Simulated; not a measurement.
## Run report: LiNbO3, geometry relaxation (part 1 of 3)

- system: LiNbO3 (10 atoms in the cell)
- method: DFT r2SCAN, scalar-relativistic, plane waves, PAW, no spin polarisation

The structure derives from an entry of the Crystallography Open Database. It belongs to a series of runs on one base structure; here: the unstable mode frozen in at -0.15 Å, atoms relaxed. Figures and captions count atoms from 1; the log counts them from 0 in places.

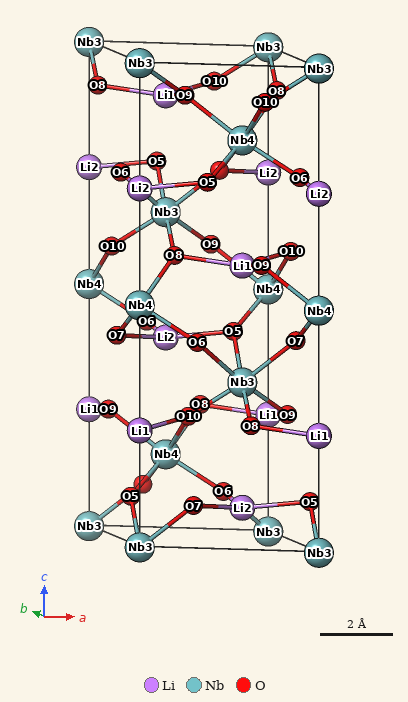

Fig. 1: The starting structure (ball-and-stick view of the cell 3 times as large as that of the calculation, set on its symmetry axes, seen slightly off an axis; atoms are numbered from 1 in the order of the input). An atom can appear more than once, as a periodic image. Near neighbours in the periodic cell (some may lie outside the picture): Li has 3 O at 1.98 Å; Nb has 6 O at 1.93 to 2.05 Å; O has 1 Li at 1.98 Å and 2 Nb at 1.93 to 2.05 Å.

**The input**
```yaml
crystal:
  lattice:
    - [2.5923872641, 1.4967154848, 4.5628211618]
    - [-2.5923872641, 1.4967154848, 4.5628211618]
    - [0.0, -2.9934309695, 4.5628211619]
  atoms:
    - { symbol: Li, position: [0.2390418673, 0.2390418673, 0.2390418673] }
    - { symbol: Li, position: [0.7390418673, 0.7390418673, 0.7390418673] }
    - { symbol: Nb, position: [-0.0022761145, -0.0022761145, -0.0022761145] }
    - { symbol: Nb, position: [0.4977238855, 0.4977238855, 0.4977238855] }
    - { symbol: O, position: [0.133886131, 0.3769190398, 0.7571656385] }
    - { symbol: O, position: [0.7571656385, 0.133886131, 0.3769190398] }
    - { symbol: O, position: [0.3769190398, 0.7571656385, 0.133886131] }
    - { symbol: O, position: [0.8769190398, 0.633886131, 0.2571656385] }
    - { symbol: O, position: [0.2571656385, 0.8769190398, 0.633886131] }
    - { symbol: O, position: [0.633886131, 0.2571656385, 0.8769190398] }
basis:
  ecutwfc: 500
kpoints:
  mp_grid: { grid: [6, 6, 6] }
hamiltonian:
  xc: r2scan
scf:
  occupations: { method: gaussian, width: 0.05 }
output:
  forces: true
  stress: true
  eigenvalues: true
  write_density: true
  write_potential: true
  elf: true
  volumetric_format: npy
relax:
  adjacent_minimum: "off"
  f_tol: 0.01
  max_steps: 60
```

Launched with:
```bash
dft run input.yaml --threads 2 --pin off --max-ram 5120MiB --backend cpu --events-out ev --progress --plain --runs-dir out
```

**The program's output**
```
Warning: output.stress: scf.convergence.dr2_threshold = 1e-7 eV (the SCF's general default) is looser than the 1e-9 eV advised for a printed stress (1e-10 eV for each atom of the cell: 10). What an SCF threshold leaves in a stress goes as its square root, and in the free energy as the threshold itself, and one threshold admits the most on a small cell: of the crystals measured, under no hybrid functional and no lock of the moments, on runs that ended without the residual-converged pass, on stresses that held no estimate of that error, the worst erred by over 100 MPa in a component at 1e-7 eV an atom and by under 5 at 1e-10. Every solve of this run answers to scf.convergence.dr2_threshold, and the tensor of one is reported: a single SCF on the reported geometry and on this run's grids (its basis.xc_grid and basis.ecutrho_ratio typed), with scf.convergence.dr2_threshold at 1e-9 eV or tighter, prints it and tightens no other solve. Else set scf.convergence.dr2_threshold to 1e-9 eV or tighter. The threshold is an SCF's pass mark: one that does not reach it within its budget of iterations ends unconverged, or closes short of it on a stop that the run arms, and scf.convergence.dr2_threshold's page says what that costs each kind of run
Engine: dft, x86_64-unknown-linux-gnu
Pseudopotentials: kind: paw
Pseudopotential: Li, paw, valence charge 3, recommended cutoff 500 eV (meta_gga), Li.paw
Pseudopotential: Nb, paw, valence charge 13, recommended cutoff 500 eV (meta_gga), Nb.paw
Pseudopotential: O, paw, valence charge 6, recommended cutoff 500 eV (meta_gga), O.paw
Functional definition: r2SCAN
  parameter k0 = 0.174
  parameter k1 = 0.065
  parameter a1 = 4.9479
  exchange = r2scan_x(k0 = k0, k1 = k1, a1 = a1)
  correlation = r2scan_c
Crystal: 10 atoms, lattice volume = 106.224 Å³
Basis set: ecut = 500 eV, 2699 PW (Γ), exchange–correlation on 160×160×160 points (64 copies of the dense FFT grid, shifted against one another)
Bands: 44, of which v1, the nominal top of the filled ones, is band 34 counted from 1 (33 counted from 0)
Symmetry: 6 space group operations
Space group: R3c (ITA 161), of the structure as read, at distance tolerance 4.7e-5 Å
k-points: 32 of 216 (time reversal used)
Non-local potential: Li, projectors of the file, l = 0: 3, l = 1: 2, l = 2: 1
Non-local potential: Nb, projectors of the file, l = 0: 3, l = 1: 2, l = 2: 2, l = 3: 1
Non-local potential: O, projectors of the file, l = 0: 2, l = 1: 2, l = 2: 1
PAW form: soft (Blöchl's): semilocal exchange-correlation on the pseudo side does not see the compensation charge
PAW frozen core: Nb, regenerated for the run's functional (the file was generated under x = pbe(κ = 0.804, μ = 0.2195149727645171), c = pbe(β = 0.06672455060314922))
PAW frozen core: O, regenerated for the run's functional (the file was generated under x = pbe(κ = 0.804, μ = 0.2195149727645171), c = pbe(β = 0.06672455060314922))
PAW one-centre angular grid: Li, 302 points (default); XC on 327 of its mesh's 2665 points in the sphere
PAW one-centre angular grid: Nb, 590 points (default); XC on 160 Gauss nodes
PAW one-centre angular grid: O, 302 points (default); XC on 160 Gauss nodes
Initial density: superposition of atomic densities (neutral atoms: chi_scale 0, normalization atom), corrected by the library's trained network
Initial wavefunctions: pseudopotential atomic-orbital guess
Functional: x = r2scan, c = r2scan; τ floored in thin density (d = 2e-4 eV/Å³)
SCF iter   1: F=—  HF=-12961.120039 eV  |F-HF|=—  |Δ(HF+E_count)|=         —  Δρ=1.70e-2  dr2=4.26e-1  dr2_τ=5.79e-1  ethr=1.77e-3  ⟨swp⟩=6.2  Hψ=5572  notcnv=0  defer=5
preconditioner: auto → Resta (q_TF=auto, 2.533 Å⁻¹)  ε∞=4.9  [insulator: Δε(μ)=3.664 eV  Ē_g=12.688 eV  σ=0.050 eV  W_gap=1.00  n_scr=26 (ndim 8)  ℏωp=25.0 eV  f_vac=0.010  D(μ)=0.00/eV (n_scr^D=0)  ε∞_Penn≈4.9]
SCF iter   2: F=—  HF=-12961.155612 eV  |F-HF|=—  |Δ(HF+E_count)|=   3.56e-2  Δρ=7.58e-3  dr2=2.07e-2  dr2_τ=2.45e-2  ethr=6.26e-4  ⟨swp⟩=2.3  Hψ=2492  notcnv=0  defer=113
SCF iter   3: F=—  HF=-12961.153963 eV  |F-HF|=—  |Δ(HF+E_count)|=   1.65e-3  Δρ=3.07e-3  dr2=5.32e-3  dr2_τ=5.67e-4  ethr=3.04e-5  ⟨swp⟩=2.0  Hψ=2228  notcnv=0  defer=113
SCF iter   4: F=—  HF=-12961.153672 eV  |F-HF|=—  |Δ(HF+E_count)|=   2.91e-4  Δρ=1.42e-3  dr2=9.94e-4  dr2_τ=1.13e-4  ethr=7.83e-6  ⟨swp⟩=1.0  Hψ=1295  notcnv=0  defer=113
SCF iter   5: F=—  HF=-12961.153634 eV  |F-HF|=—  |Δ(HF+E_count)|=   3.88e-5  Δρ=3.22e-4  dr2=8.33e-5  dr2_τ=4.38e-6  ethr=1.46e-6  ⟨swp⟩=2.0  Hψ=2367  notcnv=0  defer=113
SCF iter   6: F=-12961.153628 eV  HF=-12961.153628 eV  |F-HF|=6.56e-9  |Δ(HF+E_count)|=   5.89e-6  Δρ=3.90e-5  dr2=7.94e-7  dr2_τ=1.74e-7  ethr=3.68e-9  ⟨swp⟩=13.1  Hψ=11344  notcnv=0
SCF 1 converged in 6 iterations: F = -12961.153628 eV  dr2 = 7.94e-7
  greatest PAW one-centre occupation: 1.001 electrons in one spin orbital (limit 2), on the Nb atom at site 3 (counted from 0), in its partial waves of l = 0
relax step   1: F+E_penalty+E_count = -12961.15362763 eV  Δ(F+E_penalty+E_count) = +0.000e0 eV  max|allowed force component| = 3.150e-1 eV/Å  Δτ_max = 0.0000 Å  (6 SCF iters, dr2 threshold 2.50e-6 eV, accepted)
Initial density: handed on by an earlier stage of this run
Initial wavefunctions: those handed on with the density
iter 1 solved again at ethr=5.07e-6 eV; its pass at ethr=3.10e-3 eV (dr2=3.44e-3 eV) is discarded
SCF iter   1: F=—  HF=-12961.177173 eV  |F-HF|=—  |Δ(HF+E_count)|=         —  Δρ=2.31e-3  dr2=3.78e-3  dr2_τ=8.93e-2  ethr=5.07e-6  ⟨swp⟩=2.0  Hψ=4250  notcnv=0  defer=116
preconditioner: auto → Resta (q_TF=auto, 2.533 Å⁻¹)  ε∞=5.1  [insulator: Δε(μ)=3.320 eV  Ē_g=12.368 eV  σ=0.050 eV  W_gap=1.00  n_scr=26 (ndim 8)  ℏωp=25.0 eV  f_vac=0.012  D(μ)=0.00/eV (n_scr^D=0)  ε∞_Penn≈5.1]
SCF iter   2: F=—  HF=-12961.180832 eV  |F-HF|=—  |Δ(HF+E_count)|=   3.66e-3  Δρ=1.35e-3  dr2=1.78e-3  dr2_τ=1.32e-4  ethr=5.07e-6  ⟨swp⟩=2.0  Hψ=2246  notcnv=0  defer=116
SCF iter   3: F=—  HF=-12961.180727 eV  |F-HF|=—  |Δ(HF+E_count)|=   1.04e-4  Δρ=4.02e-4  dr2=1.02e-4  dr2_τ=3.15e-5  ethr=2.61e-6  ⟨swp⟩=2.0  Hψ=1868  notcnv=0  defer=116
SCF iter   4: F=—  HF=-12961.180791 eV  |F-HF|=—  |Δ(HF+E_count)|=   6.36e-5  Δρ=2.10e-4  dr2=2.74e-5  dr2_τ=3.29e-6  ethr=1.50e-7  ⟨swp⟩=2.2  Hψ=1793  notcnv=0  defer=116
SCF iter   5: F=—  HF=-12961.180806 eV  |F-HF|=—  |Δ(HF+E_count)|=   1.50e-5  Δρ=9.13e-5  dr2=6.90e-6  dr2_τ=1.35e-6  ethr=4.03e-8  ⟨swp⟩=2.0  Hψ=2057  notcnv=0  defer=116
SCF iter   6: F=-12961.180805 eV  HF=-12961.180805 eV  |F-HF|=3.17e-8  |Δ(HF+E_count)|=   1.22e-6  Δρ=4.18e-5  dr2=1.03e-6  dr2_τ=1.10e-7  ethr=9.12e-9  ⟨swp⟩=15.1  Hψ=11402  notcnv=0
SCF 2 converged in 6 iterations: F = -12961.180805 eV  dr2 = 1.03e-6
  Residual-converged pass: ⟨swp⟩=1.1  Hψ=1540  notcnv=0  max |occ|·‖R‖ = 7.0e-9 eV (tolerance 1.0e-8 eV)  dr2=1.03e-6  dr2_τ=1.10e-7  dr2_onsite=5.30e-8  max |Δocc| = 0.0e0
relax step   2: F+E_penalty+E_count = -12961.18080476 eV  Δ(F+E_penalty+E_count) = -2.718e-2 eV  max|allowed force component| = 3.509e-1 eV/Å  Δτ_max = 0.0298 Å  (6 SCF iters, dr2 threshold 6.20e-6 eV, accepted)
SCF iter   1: F=—  HF=-12961.240804 eV  |F-HF|=—  |Δ(HF+E_count)|=         —  Δρ=1.16e-2  dr2=1.14e-1  dr2_τ=1.48e0  ethr=1.62e-3  ⟨swp⟩=3.7  Hψ=3443  notcnv=0  defer=122
preconditioner: auto → Resta (q_TF=auto, 2.533 Å⁻¹)  ε∞=5.2  [insulator: Δε(μ)=3.519 eV  Ē_g=12.246 eV  σ=0.050 eV  W_gap=1.00  n_scr=26 (ndim 8)  ℏωp=25.0 eV  f_vac=0.018  D(μ)=0.00/eV (n_scr^D=0)  ε∞_Penn≈5.2]
SCF iter   2: F=—  HF=-12961.284797 eV  |F-HF|=—  |Δ(HF+E_count)|=   4.40e-2  Δρ=6.65e-3  dr2=4.49e-2  dr2_τ=2.45e-3  ethr=1.68e-4  ⟨swp⟩=2.0  Hψ=2883  notcnv=0  defer=125
SCF iter   3: F=—  HF=-12961.288292 eV  |F-HF|=—  |Δ(HF+E_count)|=   3.50e-3  Δρ=2.09e-3  dr2=4.16e-3  dr2_τ=8.15e-4  ethr=6.60e-5  ⟨swp⟩=2.0  Hψ=2054  notcnv=0  defer=125
SCF iter   4: F=—  HF=-12961.288645 eV  |F-HF|=—  |Δ(HF+E_count)|=   3.53e-4  Δρ=1.14e-3  dr2=8.20e-4  dr2_τ=9.14e-5  ethr=6.12e-6  ⟨swp⟩=2.9  Hψ=2237  notcnv=0  defer=125
SCF iter   5: F=—  HF=-12961.289013 eV  |F-HF|=—  |Δ(HF+E_count)|=   3.68e-4  Δρ=5.06e-4  dr2=2.66e-4  dr2_τ=2.96e-5  ethr=1.21e-6  ⟨swp⟩=2.0  Hψ=1883  notcnv=0  defer=125
SCF iter   6: F=—  HF=-12961.289035 eV  |F-HF|=—  |Δ(HF+E_count)|=   2.16e-5  Δρ=1.60e-4  dr2=1.14e-5  dr2_τ=1.23e-6  ethr=3.91e-7  ⟨swp⟩=2.0  Hψ=2307  notcnv=0  defer=125
SCF iter   7: F=-12961.289043 eV  HF=-12961.289042 eV  |F-HF|=9.14e-7  |Δ(HF+E_count)|=   6.54e-6  Δρ=5.91e-5  dr2=1.51e-6  dr2_τ=1.90e-7  ethr=1.13e-8  ⟨swp⟩=15.3  Hψ=11079  notcnv=0
SCF 3 converged in 7 iterations: F = -12961.289043 eV  dr2 = 1.51e-6
  Residual-converged pass: ⟨swp⟩=1.0  Hψ=1536  notcnv=0  max |occ|·‖R‖ = 7.0e-9 eV (tolerance 1.0e-8 eV)  dr2=1.51e-6  dr2_τ=1.90e-7  dr2_onsite=6.91e-8  max |Δocc| = 0.0e0
relax step   3: F+E_penalty+E_count = -12961.28904258 eV  Δ(F+E_penalty+E_count) = -1.082e-1 eV  max|allowed force component| = 4.935e-1 eV/Å  Δτ_max = 0.1952 Å  (7 SCF iters, dr2 threshold 7.70e-6 eV, accepted)
SCF iter   1: F=—  HF=-12961.242313 eV  |F-HF|=—  |Δ(HF+E_count)|=         —  Δρ=1.23e-2  dr2=1.35e-1  dr2_τ=1.36e0  ethr=1.61e-3  ⟨swp⟩=3.8  Hψ=3441  notcnv=0  defer=128
preconditioner: auto → Resta (q_TF=auto, 2.533 Å⁻¹)  ε∞=5.2  [insulator: Δε(μ)=3.839 eV  Ē_g=12.228 eV  σ=0.050 eV  W_gap=1.00  n_scr=26 (ndim 8)  ℏωp=25.0 eV  f_vac=0.022  D(μ)=0.00/eV (n_scr^D=0)  ε∞_Penn≈5.2]
SCF iter   2: F=—  HF=-12961.321480 eV  |F-HF|=—  |Δ(HF+E_count)|=   7.92e-2  Δρ=7.05e-3  dr2=5.05e-2  dr2_τ=3.11e-3  ethr=1.98e-4  ⟨swp⟩=2.0  Hψ=2880  notcnv=0  defer=128
SCF iter   3: F=—  HF=-12961.324608 eV  |F-HF|=—  |Δ(HF+E_count)|=   3.13e-3  Δρ=3.67e-3  dr2=1.39e-2  dr2_τ=2.95e-3  ethr=7.43e-5  ⟨swp⟩=2.0  Hψ=2048  notcnv=0  defer=128
SCF iter   4: F=—  HF=-12961.323078 eV  |F-HF|=—  |Δ(HF+E_count)|=   1.53e-3  Δρ=1.17e-3  dr2=8.00e-4  dr2_τ=1.02e-4  ethr=2.05e-5  ⟨swp⟩=2.4  Hψ=2038  notcnv=0  defer=128
SCF iter   5: F=—  HF=-12961.323522 eV  |F-HF|=—  |Δ(HF+E_count)|=   4.44e-4  Δρ=4.32e-4  dr2=1.56e-4  dr2_τ=1.25e-5  ethr=1.18e-6  ⟨swp⟩=2.1  Hψ=1818  notcnv=0  defer=128
SCF iter   6: F=-12961.323604 eV  HF=-12961.323601 eV  |F-HF|=2.42e-6  |Δ(HF+E_count)|=   7.95e-5  Δρ=9.97e-5  dr2=5.58e-6  dr2_τ=4.34e-7  ethr=1.47e-7  ⟨swp⟩=14.2  Hψ=12140  notcnv=0
SCF 4 converged in 6 iterations: F = -12961.323604 eV  dr2 = 5.58e-6
relax step   4: F+E_penalty+E_count = -12961.32360357 eV  Δ(F+E_penalty+E_count) = -3.456e-2 eV  max|allowed force component| = 4.412e-1 eV/Å  Δτ_max = 0.1941 Å  (6 SCF iters, dr2 threshold 1.00e-4 eV, accepted)
SCF iter   1: F=—  HF=-12961.336417 eV  |F-HF|=—  |Δ(HF+E_count)|=         —  Δρ=5.26e-3  dr2=3.23e-2  dr2_τ=3.09e-1  ethr=3.41e-4  ⟨swp⟩=4.0  Hψ=3333  notcnv=0  defer=125
preconditioner: auto → Resta (q_TF=auto, 2.533 Å⁻¹)  ε∞=5.0  [insulator: Δε(μ)=3.954 eV  Ē_g=12.405 eV  σ=0.050 eV  W_gap=1.00  n_scr=26 (ndim 8)  ℏωp=25.0 eV  f_vac=0.019  D(μ)=0.00/eV (n_scr^D=0)  ε∞_Penn≈5.0]
SCF iter   2: F=—  HF=-12961.372866 eV  |F-HF|=—  |Δ(HF+E_count)|=   3.64e-2  Δρ=2.96e-3  dr2=1.01e-2  dr2_τ=6.70e-4  ethr=4.75e-5  ⟨swp⟩=2.0  Hψ=2621  notcnv=0  defer=125
SCF iter   3: F=—  HF=-12961.372526 eV  |F-HF|=—  |Δ(HF+E_count)|=   3.40e-4  Δρ=1.62e-3  dr2=2.67e-3  dr2_τ=5.84e-4  ethr=1.48e-5  ⟨swp⟩=2.0  Hψ=2007  notcnv=0  defer=125
SCF iter   4: F=—  HF=-12961.372161 eV  |F-HF|=—  |Δ(HF+E_count)|=   3.65e-4  Δρ=4.65e-4  dr2=1.69e-4  dr2_τ=1.99e-5  ethr=3.93e-6  ⟨swp⟩=2.3  Hψ=1975  notcnv=0  defer=125
SCF iter   5: F=—  HF=-12961.372215 eV  |F-HF|=—  |Δ(HF+E_count)|=   5.33e-5  Δρ=1.66e-4  dr2=2.73e-5  dr2_τ=2.60e-6  ethr=1.47e-7  ⟨swp⟩=13.9  Hψ=11641  notcnv=0
SCF iter   6: F=-12961.372222 eV  HF=-12961.372221 eV  |F-HF|=3.92e-7  |Δ(HF+E_count)|=   6.64e-6  Δρ=3.77e-5  dr2=9.40e-7  dr2_τ=9.41e-8  ethr=4.01e-8  ⟨swp⟩=10.6  Hψ=11427  notcnv=0
SCF 5 converged in 6 iterations: F = -12961.372222 eV  dr2 = 9.40e-7
```

Run time: the r2SCAN relaxation behind this (10 atoms in its input) needed 72 s on 2 threads of Intel Xeon 6975P-C (Granite Rapids), with a peak memory of 0.77 GiB. The host was shared with other jobs. The program was a development build.
